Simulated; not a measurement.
# Travelling and decaying states in AgBr

AgBr in the cubic space group F4̄3m, a = 6.240 Å. The states were computed for this cell by PBE. Shown are waves along the normal of the (110) plane, without any component across it: on the right those that travel, on the left how fast the others decay. Energies count from the highest filled level.

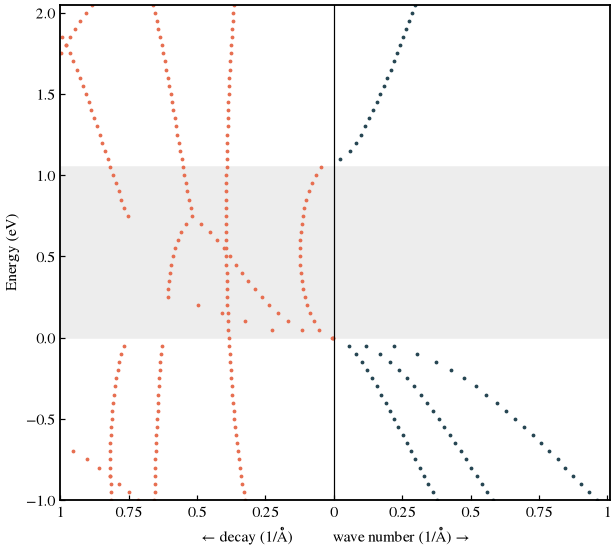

In the shaded range no wave travels along this direction; there every state dies off. The slowest one falls off by a factor e over 8.0 Å where it decays the fastest, 0.6 eV above the lower edge of that range. The chance to tunnel goes with the square of the amplitude: a layer 2.0 nm thick passes of the order of exp(−2 × 0.12 × 20) = 0.007 of the waves at that energy. PBE makes the gap too small as a rule, and with it the decay. AgBr normally takes another structure (Fm3̄m).

The run (SCF and transmission, PBE, AgBr, 2 atoms, k-mesh 10×10×10, cutoff 420 eV) took 95 s on 2 threads of Arm Neoverse N1, shared host.
